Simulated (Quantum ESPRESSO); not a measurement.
# Bands by layer and vacuum level of monolayer T-TaS2, strain +3 %, part 2 of 3

Aim: the bands that angle-resolved photoemission would see on monolayer T-TaS2, strain +3 %, and the vacuum level. The plain 1×1 cell leaves out the charge-density wave that the real sheet forms. Spin–orbit coupling is left out of the bands unless a step names it.

Quantum ESPRESSO 7.5; DFT, PBEsol, plane waves, ultrasoft GBRV pseudopotentials, scalar-relativistic.

So far: Set-up; Relaxing the atoms.

### 3. Self-consistent run

The self-consistent run comes first.

scf.in

```
&control
  calculation = 'scf'
  prefix = 'pes'
  outdir = './tmp'
  pseudo_dir = './pp'
  tprnfor = .true.
/
&system
  ibrav = 0
  nat = 3
  ntyp = 2
  ecutwfc = 40.0
  ecutrho = 200.0
  occupations = 'smearing'
  nbnd = 21
  smearing = 'fd'
  degauss = 0.00147
  nspin = 2
  starting_magnetization(2) = -0.046
/
&electrons
  conv_thr = 1.8e-08
  mixing_beta = 0.3
  electron_maxstep = 120
  mixing_mode = 'local-TF'
/
ATOMIC_SPECIES
S 32.0600 s_pbesol_v1.4.uspp.F.UPF
Ta 180.9479 ta_pbesol_v1.uspp.F.UPF
CELL_PARAMETERS angstrom
 3.450499990 0.000000000 0.000000000
 -1.725249990 2.988219250 0.000000000
 0.000000000 0.000000000 17.929998710
ATOMIC_POSITIONS crystal
S 0.333333510 0.666667010 0.581706670
Ta 0.000000000 0.000000000 0.500000040
S 0.666666720 0.333333450 0.418293390
K_POINTS automatic
12 12 1 0 0 0
```

The run is started by

```bash
$ OMP_NUM_THREADS=1 mpirun -n 4 pw.x -nk 4 -in scf.in > scf.out
```

Log:

```text
[banner, memory and clock lines left out]
Program PWSCF v.7.5 starts

          URL

     Message from routine setup:
     using ibrav=0 with symmetry is DISCOURAGED, use correct ibrav instead

     G-vector sticks info

     bravais-lattice index     =            0
     lattice parameter (alat)  =       6.5205  a.u.
     unit-cell volume          =    1247.5885 (a.u.)^3
     number of atoms/cell      =            3
     number of atomic types    =            2
     number of electrons       =        25.00
     number of Kohn-Sham states=           21
     kinetic-energy cutoff     =      40.0000  Ry
     charge density cutoff     =     200.0000  Ry
     scf convergence threshold =      1.8E-08
     mixing beta               =       0.3000
     number of iterations used =            8  local-TF  mixing
     Exchange-correlation= SLA  PW   PSX  PSC
                           (   1   4  10   8   0   0   0)

     celldm(1)=   6.520500  celldm(2)=   0.000000  celldm(3)=   0.000000
     celldm(4)=   0.000000  celldm(5)=   0.000000  celldm(6)=   0.000000

     crystal axes: (cart. coord. in units of alat)
               a(1) = (   1.000000   0.000000   0.000000 )
               a(2) = (  -0.500000   0.866025   0.000000 )
               a(3) = (   0.000000   0.000000   5.196348 )

     reciprocal axes: (cart. coord. in units 2 pi/alat)
               b(1) = (  1.000000  0.577351 -0.000000 )
               b(2) = (  0.000000  1.154701  0.000000 )
               b(3) = (  0.000000 -0.000000  0.192443 )

     PseudoPot. # 1 for S  read from file:
     ./pp/s_pbesol_v1.4.uspp.F.UPF
     Pseudo is Ultrasoft + core correction, Zval =  6.0
     Generated by new atomic code, or converted to UPF format
     Using radial grid of  907 points,  6 beta functions with:
                l(1) =   0
                l(2) =   0
                l(3) =   1
                l(4) =   1
                l(5) =   2
                l(6) =   2
     Q(r) pseudized with  8 coefficients,  rinner =    1.300   1.300   1.300
                                                       1.300   1.300

     PseudoPot. # 2 for Ta read from file:
     ./pp/ta_pbesol_v1.uspp.F.UPF
     Pseudo is Ultrasoft + core correction, Zval = 13.0
     Generated by new atomic code, or converted to UPF format
     Using radial grid of  921 points,  7 beta functions with:
                l(1) =   0
                l(2) =   0
                l(3) =   1
                l(4) =   1
                l(5) =   2
                l(6) =   2
                l(7) =   3
     Q(r) pseudized with  6 coefficients,  rinner =    1.300   1.300   1.300
                                                       1.300   1.300   1.300
                                                       1.300

     atomic species   valence    mass     pseudopotential
     S                 6.00    32.06000     S ( 1.00)
     Ta               13.00   180.94790     Ta( 1.00)

     Starting magnetic structure
     atomic species   magnetization
     S               0.000
     Ta             -0.046

     12 Sym. Ops., with inversion, found

   Cartesian axes

     site n.     atom                  positions (alat units)
         1        S      tau(   1) = (   0.0000000   0.5773503   3.0227503  )
         2        Ta     tau(   2) = (   0.0000000   0.0000000   2.5981742  )
         3        S      tau(   3) = (   0.5000000   0.2886751   2.1735980  )

     number of k points=    19  Fermi-Dirac smearing, width (Ry)=  0.0015
                       cart. coord. in units 2pi/alat
        k(    1) = (   0.0000000   0.0000000   0.0000000), wk =   0.0069444
        k(    2) = (   0.0000000   0.0962251   0.0000000), wk =   0.0416667
        k(    3) = (   0.0000000   0.1924502   0.0000000), wk =   0.0416667
        k(    4) = (   0.0000000   0.2886753   0.0000000), wk =   0.0416667
        k(    5) = (   0.0000000   0.3849004   0.0000000), wk =   0.0416667
        k(    6) = (   0.0000000   0.4811254   0.0000000), wk =   0.0416667
        k(    7) = (   0.0000000  -0.5773505   0.0000000), wk =   0.0208333
        k(    8) = (   0.0833333   0.1443376   0.0000000), wk =   0.0416667
        k(    9) = (   0.0833333   0.2405627   0.0000000), wk =   0.0833333
        k(   10) = (   0.0833333   0.3367878   0.0000000), wk =   0.0833333
        k(   11) = (   0.0833333   0.4330129   0.0000000), wk =   0.0833333
        k(   12) = (   0.0833333   0.5292380   0.0000000), wk =   0.0833333
        k(   13) = (   0.1666667   0.2886753   0.0000000), wk =   0.0416667
        k(   14) = (   0.1666667   0.3849004   0.0000000), wk =   0.0833333
        k(   15) = (   0.1666667   0.4811254   0.0000000), wk =   0.0833333
        k(   16) = (   0.1666667   0.5773505   0.0000000), wk =   0.0416667
        k(   17) = (   0.2500000   0.4330129   0.0000000), wk =   0.0416667
        k(   18) = (   0.2500000   0.5292380   0.0000000), wk =   0.0833333
        k(   19) = (   0.3333333   0.5773505   0.0000000), wk =   0.0138889

     Dense  grid:    59715 G-vectors     FFT dimensions: (  30,  30, 160)

     Smooth grid:    42479 G-vectors     FFT dimensions: (  27,  27, 144)

     Generating pointlists ...
     new r_m :   0.2956 (alat units)  1.9276 (a.u.) for type    1
     new r_m :   0.2956 (alat units)  1.9276 (a.u.) for type    2

     Initial potential from superposition of free atoms

     starting charge      24.9989, renormalised to      25.0000

     negative rho (up, down):  4.375E-02 4.800E-02
     Starting wfcs are   21 randomized atomic wfcs

     per-process dynamical memory:    73.5 Mb

     Self-consistent Calculation

     iteration #  1     ecut=    40.00 Ry     beta= 0.30
     Davidson diagonalization with overlap
     ethr =  1.00E-02,  avg # of iterations =  8.5

     Threshold (ethr) on eigenvalues was too large:
     Diagonalizing with lowered threshold

     Davidson diagonalization with overlap
     ethr =  5.53E-04,  avg # of iterations =  2.9

     negative rho (up, down):  4.430E-02 4.735E-02

     total energy              =    -190.02095072 Ry
     estimated scf accuracy    <       0.14505955 Ry

     total magnetization       =    -0.18 Bohr mag/cell
     absolute magnetization    =     0.21 Bohr mag/cell

     iteration #  2     ecut=    40.00 Ry     beta= 0.30
     Davidson diagonalization with overlap
     ethr =  5.80E-04,  avg # of iterations =  1.0

     negative rho (up, down):  4.621E-02 4.651E-02

     total energy              =    -189.99078337 Ry
     estimated scf accuracy    <       0.07675188 Ry

     total magnetization       =    -0.15 Bohr mag/cell
[...]
Davidson diagonalization with overlap
     ethr =  3.89E-08,  avg # of iterations =  4.2

     negative rho (up, down):  4.786E-02 4.786E-02

     total energy              =    -190.00214820 Ry
     estimated scf accuracy    <       0.00000094 Ry

     total magnetization       =    -0.00 Bohr mag/cell
     absolute magnetization    =     0.00 Bohr mag/cell

     iteration # 12     ecut=    40.00 Ry     beta= 0.30
     Davidson diagonalization with overlap
     ethr =  3.76E-09,  avg # of iterations =  3.4

     negative rho (up, down):  4.787E-02 4.786E-02

     total energy              =    -190.00214842 Ry
     estimated scf accuracy    <       0.00000020 Ry

     total magnetization       =     0.00 Bohr mag/cell
     absolute magnetization    =     0.00 Bohr mag/cell

     iteration # 13     ecut=    40.00 Ry     beta= 0.30
     Davidson diagonalization with overlap
     ethr =  8.18E-10,  avg # of iterations =  2.0

     negative rho (up, down):  4.787E-02 4.787E-02

     total energy              =    -190.00214852 Ry
     estimated scf accuracy    <       0.00000004 Ry

     total magnetization       =     0.00 Bohr mag/cell
     absolute magnetization    =     0.00 Bohr mag/cell

     iteration # 14     ecut=    40.00 Ry     beta= 0.30
     Davidson diagonalization with overlap
     ethr =  1.43E-10,  avg # of iterations =  3.6

     negative rho (up, down):  4.787E-02 4.787E-02

     Magnetic moment per site  (integrated on atomic sphere of radius R)
     atom   1 (R=0.296)  charge=  4.3289  magn=  0.0000
     atom   2 (R=0.296)  charge=  9.5591  magn=  0.0002
     atom   3 (R=0.296)  charge=  4.3289  magn=  0.0000

     End of self-consistent calculation

 ------ SPIN UP ------------

          k = 0.0000 0.0000 0.0000 (  5397 PWs)   bands (ev):

   -69.2362 -35.6593 -35.6593 -35.6395 -14.9126 -13.3206  -6.2857  -4.4660
    -4.4660  -2.6825  -1.2636  -1.2636  -0.3265  -0.3265   0.4185   3.8108
     3.8108   4.0018   4.4430   4.7834   4.9123

          k = 0.0000 0.0962 0.0000 (  5379 PWs)   bands (ev):

   -69.2357 -35.6740 -35.6627 -35.6366 -14.8155 -13.3186  -6.1758  -4.6977
    -4.4128  -2.4619  -2.0077  -1.6420  -0.2038   0.0890   0.6390   3.4069
     3.7573   4.2069   4.6220   4.9849   5.4288

          k = 0.0000 0.1925 0.0000 (  5361 PWs)   bands (ev):

   -69.2341 -35.7141 -35.6719 -35.6291 -14.5407 -13.3121  -5.8738  -5.0918
    -4.2870  -3.2364  -2.1717  -2.1561  -0.3763   0.6967   1.0767   2.9955
     3.7023   4.6638   5.0542   5.5254   6.2700

          k = 0.0000 0.2887 0.0000 (  5327 PWs)   bands (ev):

   -69.2321 -35.7685 -35.6844 -35.6187 -14.1429 -13.2937  -5.6473  -5.2257
    -4.3639  -4.1873  -2.4821  -2.2272  -0.6990   1.1649   1.4736   3.1706
     3.7976   5.2669   5.6058   6.2056   6.3260

          k = 0.0000 0.3849 0.0000 (  5328 PWs)   bands (ev):

   -69.2300 -35.8224 -35.6970 -35.6084 -13.7482 -13.2183  -6.0571  -5.2108
    -4.5674  -4.2015  -2.6459  -2.5598  -0.9537   1.4769   1.8175   3.9153
     4.0217   5.2721   5.9891   6.0855   6.6632

          k = 0.0000 0.4811 0.0000 (  5318 PWs)   bands (ev):

   -69.2284 -35.8612 -35.7061 -35.6009 -13.5577 -13.0112  -6.6858  -5.1417
    -4.3330  -4.2773  -2.9999  -2.5074  -1.0913   1.6931   2.0888   4.2262
     4.5284   5.0176   5.2408   7.0284   7.3401

          k = 0.0000-0.5774 0.0000 (  5294 PWs)   bands (ev):

   -69.2279 -35.8753 -35.7094 -35.5979 -13.5237 -12.8829  -6.9510  -4.9831
    -4.4189  -4.3147  -3.0273  -2.4730  -1.1397   1.7818   2.1848   4.3050
     4.5105   4.6671   5.7676   6.8774   8.0593

          k = 0.0833 0.1443 0.0000 (  5365 PWs)   bands (ev):

   -69.2346 -35.7006 -35.6698 -35.6315 -14.6293 -13.3146  -5.9656  -4.9904
    -4.3399  -2.7858  -2.2748  -2.1577  -0.0173   0.2559   1.0259   3.1544
     3.5602   4.5322   4.9208   5.3676   6.1347

          k = 0.0833 0.2406 0.0000 (  5343 PWs)   bands (ev):

[...]
3.4840   5.0379   5.4393   5.9598   6.9147

          k = 0.0833 0.3368 0.0000 (  5338 PWs)   bands (ev):

[...]
3.9347   5.6861   5.9486   6.4408   6.6113

          k = 0.0833 0.4330 0.0000 (  5319 PWs)   bands (ev):

[...]
4.6557   5.2975   5.8618   6.6233   7.1633

          k = 0.0833 0.5292 0.0000 (  5292 PWs)   bands (ev):

[...]
4.6748   5.1550   5.6967   7.3804   7.6177

          k = 0.1667 0.2887 0.0000 (  5331 PWs)   bands (ev):

[...]
3.8511   5.5968   6.0252   6.5300   6.8642

          k = 0.1667 0.3849 0.0000 (  5322 PWs)   bands (ev):

[...]
4.5730   6.1035   6.4333   6.6977   7.0264

          k = 0.1667 0.4811 0.0000 (  5338 PWs)   bands (ev):

[...]
4.9108   5.7793   6.2538   7.1514   7.6286

          k = 0.1667 0.5774 0.0000 (  5314 PWs)   bands (ev):

[...]
4.6991   5.8705   6.0688   7.7583   8.0948

          k = 0.2500 0.4330 0.0000 (  5327 PWs)   bands (ev):

[...]
------ SPIN DOWN ----------

[...]
k = 0.0000-0.5774 0.0000 (  5294 PWs)   bands (ev):

[...]
k = 0.0833 0.5292 0.0000 (  5292 PWs)   bands (ev):

[...]
4.6749   5.1551   5.6969   7.3805   7.6177

          k = 0.1667 0.2887 0.0000 (  5331 PWs)   bands (ev):

[...]
3.8512   5.5968   6.0252   6.5300   6.8644

          k = 0.1667 0.3849 0.0000 (  5322 PWs)   bands (ev):

[...]
4.5731   6.1035   6.4333   6.6978   7.0263

          k = 0.1667 0.4811 0.0000 (  5338 PWs)   bands (ev):

[...]
4.9110   5.7794   6.2540   7.1515   7.6289

          k = 0.1667 0.5774 0.0000 (  5314 PWs)   bands (ev):

   -69.2272 -35.8567 -35.7439 -35.5955 -13.3588 -12.9405  -6.5770  -5.2782
    -4.3899  -4.1231  -3.7473  -3.1240  -0.1189   1.6833   1.7963   3.5790
     4.6992   5.8706   6.0690   7.7583   8.0948

          k = 0.2500 0.4330 0.0000 (  5327 PWs)   bands (ev):

   -69.2277 -35.8342 -35.7516 -35.5978 -13.2289 -13.2204  -6.0094  -5.4852
    -4.5370  -4.0642  -4.0627  -2.9882   0.4423   0.9229   1.9459   3.2009
     4.9272   6.2860   6.7611   6.9187   7.5102

          k = 0.2500 0.5292 0.0000 (  5313 PWs)   bands (ev):

   -69.2270 -35.8361 -35.7739 -35.5940 -13.2062 -13.0321  -6.1340  -5.4500
    -4.8927  -3.9956  -3.8682  -3.3129   0.4363   1.2957   1.7254   3.4587
     4.5941   6.2292   6.8629   7.5337   8.4788

          k = 0.3333 0.5774 0.0000 (  5262 PWs)   bands (ev):

   -69.2267 -35.8092 -35.8092 -35.5925 -13.0823 -13.0822  -5.7181  -5.5042
    -5.5041  -3.7806  -3.7806  -3.6052   0.6653   1.4026   1.4026   3.9556
     3.9556   6.2521   7.8463   7.8464   7.9549

     the Fermi energy is    -0.2231 ev

!    total energy              =    -190.00214853 Ry
     estimated scf accuracy    <          7.4E-10 Ry
     smearing contrib. (-TS)   =      -0.00024689 Ry
     internal energy E=F+TS    =    -190.00190165 Ry

     The total energy is F=E-TS. E is the sum of the following terms:
     one-electron contribution =    -758.41323479 Ry
     hartree contribution      =     378.85070068 Ry
     xc contribution           =     -58.68566657 Ry
     ewald contribution        =     248.24629904 Ry

     total magnetization       =     0.00 Bohr mag/cell
     absolute magnetization    =     0.00 Bohr mag/cell

     convergence has been achieved in  14 iterations

     negative rho (up, down):  4.787E-02 4.787E-02

     Forces acting on atoms (cartesian axes, Ry/au):

     atom    1 type  1   force =    -0.00000000   -0.00000000    0.00691023
     atom    2 type  2   force =     0.00000000    0.00000000    0.00000000
     atom    3 type  1   force =     0.00000000    0.00000000   -0.00691023

     Total force =     0.009773     Total SCF correction =     0.000052

     XML data file, charge density, pseudopotentials, collected wavefunctions

                                        0.00s GPU  (     820 calls)
```

It took 74 s on 4 MPI ranks of Intel Xeon at 2.70GHz, shared host.

This step gave:

- free energy: -2585.1109 eV
- Fermi energy: -0.2231 eV

### 4. Planar potential and vacuum level

pp.x writes the bare plus Hartree potential and average.x takes its planar mean, whose flat part in the vacuum is the vacuum level.

pp.in

```
&inputpp
  prefix = 'pes'
  outdir = './tmp'
  filplot = 'v.dat'
  plot_num = 11
/
```

average.in

```
1
v.dat
1.0
400
3
3.779
```

The run is started by

```bash
$ OMP_NUM_THREADS=1 pp.x -in pp.in > pp.out
$ OMP_NUM_THREADS=1 average.x < average.in > average.out
```

Log:

```text
[banner, memory and clock lines left out]
Program POST-PROC v.7.5 starts

          URL

     ./tmp/pes.save/

     IMPORTANT: XC functional enforced from input :
     Exchange-correlation= PBESOL
                           (   1   4  10   8   0   0   0)
     Any further DFT definition will be discarded
     Please, verify this is what you really want

     G-vector sticks info

     negative rho (up, down):  4.787E-02 4.787E-02

     Calling punch_plot, plot_num =  11
     Writing data to file  v.dat
     Message from routine chdens:
     namelist plot not found or invalid, exiting

Note: The following floating-point exceptions are signalling: IEEE_DENORMAL
```

Wall time 4.1 s (1 MPI rank).

Numbers from this step:

```yaml
work_function_upper_face: 5.096 eV
work_function_lower_face: 5.096 eV
```

From the Fermi level. Table of planar mean, electrostatic potential by z:

| z (Å) | planar mean, electrostatic potential (eV) |
| --- | --- |
| 0 | 5.10 |
| 1 | 5.10 |
| 2 | 5.10 |
| 3 | 5.10 |
| 4 | 5.10 |
| 5 | 5.08 |
| 6 | 4.73 |
| 7 | -3.45 |
| 8 | -7.98 |
| 9 | -6.83 |
| 10 | -8.72 |
| 11 | -1.93 |
| 12 | 4.80 |
| 13 | 5.08 |
| 14 | 5.10 |
| 15 | 5.10 |
| 16 | 5.10 |
| 17 | 5.10 |

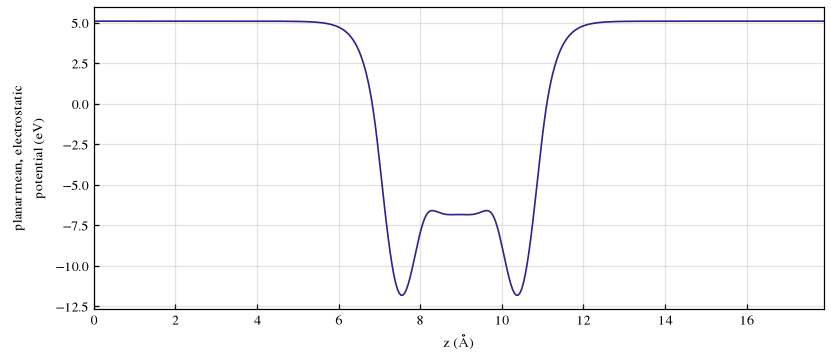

Planar mean, electrostatic potential against z.

(Part 2 of 3 ends here.)

[Logs are printed without paths, hosts, clocks, repeated set-up lines and the standing remarks that a program may print on its own settings, such as how far it seeks lower states.]

[Hosts, paths, dates, database ids (printed as entryN), source tags and the programs' standing remarks are cut or masked in the printed files.]

[Maps of the electrostatic potential energy from the unnamed code leave out the sawtooth potential of an applied field or a dipole correction, so their vacuum need not be flat; work functions include it.]
